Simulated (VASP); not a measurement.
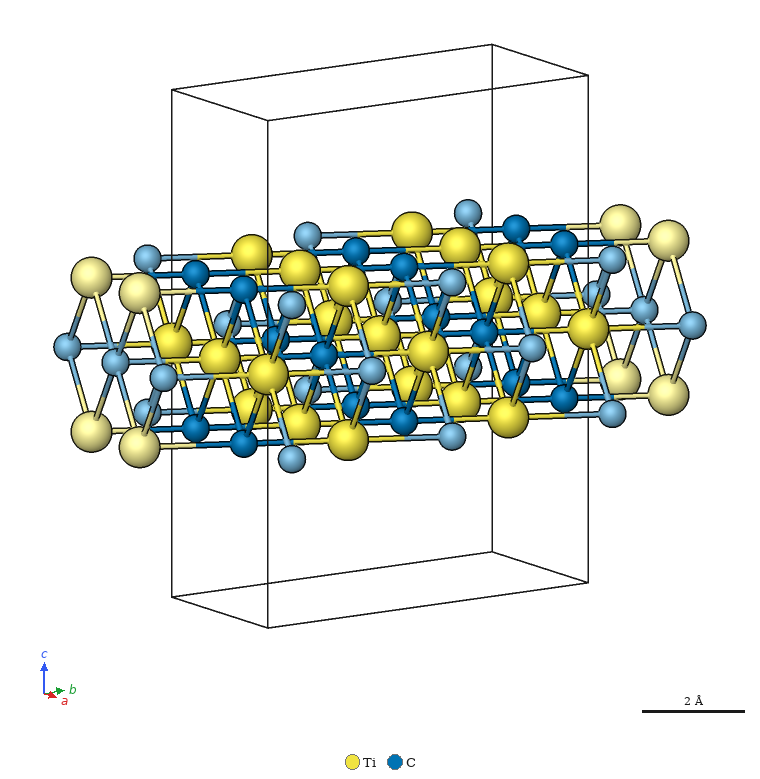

*The input geometry (ball-and-stick view of the 2 × 2 repeat of the cell, with the vacuum cut short, seen slightly off an axis; neighbours outside the cell are drawn fainter).*

TiC: workfunction calculation (part 1 of 2)

- system: TiC (slab, 6 atoms in the cell)
- method: Kohn-Sham DFT of a periodic cell, LDA, VASP PAW LDA potentials, recommended, no spin polarisation (VASP 6.6.1)

The structure derives from an entry of the Crystallography Open Database.

INCAR
```
ALGO = Normal ; DIPOL = 0.5 0.5 0.500
EDIFF = 1E-7 ; ENCUT = 300
IDIPOL = 3 ; ISIF = 2
ISMEAR = 1 ; KPAR = 2
LASPH = T ; LCHARG = T
LDIPOL = T ; LREAL = F
LVACPOTAV = T ; LVHAR = T
LWAVE = F ; NELM = 60
PREC = Accurate ; SIGMA = 0.1
```

KPOINTS
```
k-points
0
Gamma
  6 6 1
```

POSCAR
```
TiC
1.0
    3.0537113450      0.0000000000      0.0000000000
   -3.0537113450      4.3186000000      0.0000000000
    0.0000000000      0.0000000000     13.0537113448
Ti C
3 3
Direct
    0.0000000000      0.5000000000      0.3830328301
    0.0000000000      1.0000000000      0.5000000000
    0.0000000000      0.5000000000      0.6169671699
    0.5000000000      1.0000000000      0.3830328301
    0.5000000000      0.5000000000      0.5000000000
    0.5000000000      1.0000000000      0.6169671699
```

Run on 2 threads of Intel Xeon @ 2.90GHz (Ice Lake), 64 GiB of memory available, shared host.

Launched with:
```bash
cat potpaw_LDA.64/Ti_sv/POTCAR potpaw_LDA.64/C/POTCAR > POTCAR
mpirun -np 2 vasp_std > vasp.out
```

OSZICAR
```
N       E                     dE             d eps       ncg     rms          rms(c)
DAV:   1     0.429987667332E+03    0.42999E+03   -0.20372E+04  1072   0.120E+03
DAV:   2    -0.556620407287E+00   -0.43054E+03   -0.42113E+03  1040   0.424E+02
DAV:   3    -0.665298629180E+02   -0.65973E+02   -0.64022E+02  1584   0.144E+02
DAV:   4    -0.735752307422E+02   -0.70454E+01   -0.69869E+01  1368   0.406E+01
DAV:   5    -0.741124510898E+02   -0.53722E+00   -0.53713E+00  1288   0.100E+01    0.293E+01
DAV:   6    -0.624602689388E+02    0.11652E+02   -0.23923E+02  1448   0.928E+01    0.223E+01
DAV:   7    -0.569445336543E+02    0.55157E+01   -0.11691E+02  1324   0.610E+01    0.114E+01
DAV:   8    -0.550247085164E+02    0.19198E+01   -0.16260E+01  1268   0.256E+01    0.710E+00
DAV:   9    -0.544917652915E+02    0.53294E+00   -0.52288E+00  1332   0.136E+01    0.270E+00
DAV:  10    -0.543797314412E+02    0.11203E+00   -0.49949E-01  1348   0.387E+00    0.132E+00
DAV:  11    -0.543558470472E+02    0.23884E-01   -0.14259E-01  1308   0.231E+00    0.466E-01
DAV:  12    -0.543393530114E+02    0.16494E-01   -0.37138E-02  1396   0.101E+00    0.316E-01
DAV:  13    -0.543378347513E+02    0.15183E-02   -0.76691E-03  1280   0.522E-01    0.116E-01
DAV:  14    -0.543363117948E+02    0.15230E-02   -0.11629E-02  1248   0.489E-01    0.175E-01
DAV:  15    -0.543375934674E+02   -0.12817E-02   -0.46822E-03  1312   0.419E-01    0.476E-02
DAV:  16    -0.543385080921E+02   -0.91462E-03   -0.37713E-04  1376   0.129E-01    0.257E-02
DAV:  17    -0.543393130800E+02   -0.80499E-03   -0.28090E-04  1248   0.872E-02    0.374E-02
DAV:  18    -0.543395007866E+02   -0.18771E-03   -0.24074E-04  1260   0.966E-02    0.845E-03
DAV:  19    -0.543395502886E+02   -0.49502E-04   -0.16758E-05  1284   0.227E-02    0.384E-03
DAV:  20    -0.543395612035E+02   -0.10915E-04   -0.37801E-06  1192   0.876E-03    0.180E-03
DAV:  21    -0.543395636273E+02   -0.24238E-05   -0.70348E-07   844   0.502E-03    0.438E-04
DAV:  22    -0.543395637822E+02   -0.15487E-06   -0.70645E-08   704   0.168E-03    0.138E-04
DAV:  23    -0.543395638192E+02   -0.37038E-07   -0.19567E-08   628   0.873E-04
   1 F= -.54339564E+02 E0= -.54340727E+02  d E =0.349079E-02
```

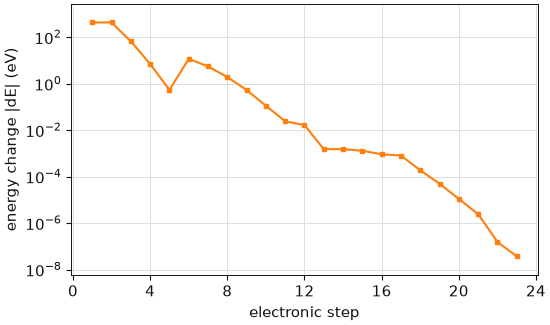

*Convergence of the self-consistent field: energy change |dE| against the electronic step.*

It takes 23 electronic steps. The density is held fixed in the first few steps, and dE rises again when its update begins.

Parts of OUTCAR
```
EDIFF = 1E-7
   ENCUT = 300
   ISIF = 2
   ISMEAR = 1
   LASPH = T
   LREAL = F
   NELM = 60
   PREC = Accurate

 ion  position               nearest neighbor table
   1  0.000  0.500  0.383-   5 2.16   5 2.16   4 2.16   4 2.16
   2  0.000  0.000  0.500-   4 2.16   6 2.16   4 2.16   6 2.16   5 2.16   5 2.16
   3  0.000  0.500  0.617-   5 2.16   5 2.16   6 2.16   6 2.16
   4  0.500  0.000  0.383-   2 2.16   2 2.16   1 2.16   1 2.16
   5  0.500  0.500  0.500-   1 2.16   3 2.16   1 2.16   3 2.16   2 2.16   2 2.16
   6  0.500  0.000  0.617-   2 2.16   2 2.16   3 2.16   3 2.16

  LATTYP: Found a simple orthorhombic cell.
 ALAT       =     3.0537113450
 B/A-ratio  =     1.4142135625
 C/A-ratio  =     4.2747037523

  Lattice vectors:

 A1 = (   3.0537113450,   0.0000000000,   0.0000000000)
 A2 = (   0.0000000000,   4.3186000000,   0.0000000000)
 A3 = (   0.0000000000,   0.0000000000,  13.0537113448)

Analysis of symmetry for initial positions (statically):
=====================================================================
 Subroutine PRICEL returns:
 Original cell was already a primitive cell.

 Routine SETGRP: Setting up the symmetry group for a
 simple orthorhombic supercell.

 Subroutine GETGRP returns: Found  8 space group operations
 (whereof  8 operations were pure point group operations)
 out of a pool of  8 trial point group operations.

The static configuration has the point symmetry D_2h.

Analysis of symmetry for dynamics (positions and initial velocities):
=====================================================================
 Subroutine PRICEL returns:
 Original cell was already a primitive cell.

 Routine SETGRP: Setting up the symmetry group for a
 simple orthorhombic supercell.

 Subroutine GETGRP returns: Found  8 space group operations
 (whereof  8 operations were pure point group operations)
 out of a pool of  8 trial point group operations.

The dynamic configuration has the point symmetry D_2h.

 Subroutine INISYM returns: Found  8 space group operations
 (whereof  8 operations are pure point group operations),
 and found     1 'primitive' translations

----------------------------------------------------------------------------------------

                                     Primitive cell

  volume of cell :     172.1492

  direct lattice vectors                    reciprocal lattice vectors
     3.053711345  0.000000000  0.000000000     0.327470375  0.231556523  0.000000000
    -3.053711345  4.318600000  0.000000000     0.000000000  0.231556523  0.000000000
     0.000000000  0.000000000 13.053711345     0.000000000  0.000000000  0.076606566

  length of vectors
     3.053711345  5.289183201 13.053711345     0.401067663  0.231556523  0.076606566

  position of ions in fractional coordinates (direct lattice)
     0.000000000  0.500000000  0.383032830
     0.000000000  0.000000000  0.500000000
     0.000000000  0.500000000  0.616967170
     0.500000000  0.000000000  0.383032830
     0.500000000  0.500000000  0.500000000
     0.500000000  0.000000000  0.616967170

  ion indices of the primitive-cell ions
   primitive index   ion index
                 1           1
                 2           2
                 3           3
                 4           4
                 5           5
                 6           6

----------------------------------------------------------------------------------------

 KPOINTS: k-points

Automatic generation of k-mesh.
 Grid dimensions read from file:
 generate k-points for:    6    6    1

 Generating k-lattice:

  Cartesian coordinates                     Fractional coordinates (reciprocal lattice)
     0.054578396  0.038592754  0.000000000     0.166666667  0.000000000  0.000000000
     0.000000000  0.038592754  0.000000000     0.000000000  0.166666667  0.000000000
     0.000000000  0.000000000  0.076606566     0.000000000  0.000000000  1.000000000

  Length of vectors
     0.066844610  0.038592754  0.076606566

  Shift w.r.t. Gamma in fractional coordinates (k-lattice)
     0.000000000  0.000000000  0.000000000

 Subroutine IBZKPT returns following result:
 ===========================================

 Found     16 irreducible k-points:

 Following reciprocal coordinates:
            Coordinates               Weight
  0.000000  0.000000  0.000000      1.000000
  0.166667  0.000000  0.000000      4.000000
  0.333333  0.000000  0.000000      4.000000
  0.500000 -0.000000  0.000000      1.000000
  0.000000  0.166667  0.000000      2.000000
  0.166667  0.166667  0.000000      4.000000
  0.333333  0.166667  0.000000      2.000000
  0.500000  0.166667  0.000000      2.000000
 -0.333333  0.166667  0.000000      4.000000
 -0.166667  0.166667  0.000000      2.000000
  0.000000  0.333333  0.000000      2.000000
  0.166667  0.333333  0.000000      2.000000
  0.500000  0.333333  0.000000      2.000000
 -0.333333  0.333333  0.000000      2.000000
  0.000000  0.500000  0.000000      1.000000
  0.500000  0.500000  0.000000      1.000000
   k-points           NKPTS =     16   k-points in BZ     NKDIM =     16   number of bands    NBANDS=     28
   number of dos      NEDOS =    301   number of ions     NIONS =      6
   total plane-waves  NPLWV =  43200
   dimension x,y,z NGX =    18 NGY =   30 NGZ =   80
   dimension x,y,z NGXF=    36 NGYF=   60 NGZF=  160
   ions per type =               3   3
   NGX,Y,Z   is equivalent  to a cutoff of   9.80,  9.43, 10.19 a.u.
   NGXF,Y,Z  is equivalent  to a cutoff of  19.60, 18.86, 20.38 a.u.
 SYSTEM =  unknown system
   PREC   = accura    normal or accurate (medium, high low for compatibility)
   ISTART =      0    job   : 0-new  1-cont  2-samecut
   ICHARG =      2    charge: 1-file 2-atom 10-const
   ISPIN  =      1    spin polarized calculation?
   LNONCOLLINEAR =      F non collinear calculations
   LSORBIT =      F    spin-orbit coupling
   LASPH  =      T    aspherical Exc in radial PAW
   ENCUT  =  300.0 eV  22.05 Ry    4.70 a.u.   4.31  7.47 18.44*2*pi/ulx,y,z
   NELM   =     60;   NELMIN=  2; NELMDL= -5     # of ELM steps
   EDIFF  = 0.1E-06   stopping-criterion for ELM
   LREAL  =      F    real-space projection
   EDIFFG = 0.1E-05   stopping-criterion for IOM
   NSW    =      0    number of steps for IOM
   IBRION =     -1    ionic relax: 0-MD 1-quasi-New 2-CG
   NFREE  =      0    steps in history (QN), initial steepest desc. (CG)
   ISIF   =      2    stress and relaxation
   ISYM   =      2    0-nonsym 1-usesym 2-fastsym
   POTIM  = 0.5000    time-step for ionic-motion
   TEBEG  =    0.0;   TEEND  =   0.0 temperature during run
   PSTRESS=    0.0 pullay stress
   NELECT =      48.0000    total number of electrons
   NUPDOWN=      -1.0000    fix difference up-down
   EMIN   =  10.00;   EMAX   =-10.00  energy-range for DOS
   EFERMI =   0.00;   METHOD = LEGACY
   ISMEAR =     1;   SIGMA  =   0.10  broadening in eV -4-tet -1-fermi 0-gaus
   EFERMI_NEDOS =   21; number of points for ismear=-14 and -15
   IALGO  =     38    algorithm
   IMIX   =      4    mixing-type and parameters
     AMIX     =   0.40;   BMIX     =  1.00
     AMIX_MAG =   1.60;   BMIX_MAG =  1.00
  volume/ion in A,a.u.               =      28.69       193.62
  Fermi-wavevector in a.u.,A,eV,Ry     =   1.069515  2.021090 15.563195  1.143863
  Thomas-Fermi vector in A             =   2.205197
   LORBIT       =      0    0 simple, 1 ext, 2 COOP (PROOUT), +10 PAW based schemes
   GGA     = CA    functional components
   LHFCALC =     F    Hartree Fock is set to
   AEXX    =    0.0000 exact exchange contribution
   IVDW    =     0    specifies the selected vdW correction
   LEPSILON=     F    determine dielectric tensor
   LRPA    =     F    only Hartree local field effects (RPA)
 non-spin polarized calculation
 Methfessel and Paxton  Order N= 1 SIGMA  =   0.10
  energy-cutoff  :      300.00
  volume of cell :      172.15
 maximum number of plane-waves:      2056
 NGX is ok and might be reduce to    18
   NGX =  9   NGY = 15   NGZ = 37

 number of electron      47.9999993 magnetization

 dipolmoment           0.000000      0.000000     -0.000000 electrons x Angstroem

 Free energy of the ion-electron system (eV)
  ---------------------------------------------------
  ext. energy  EPLUGINS =         0.00000000
  ---------------------------------------------------
  free energy    TOTEN  =       -54.33956382 eV
```

The VASP run behind this took 33 s of wall time on 2 MPI ranks of Intel Xeon Platinum 8375C (Ice Lake). The machine was shared with other jobs, which can slow a run.
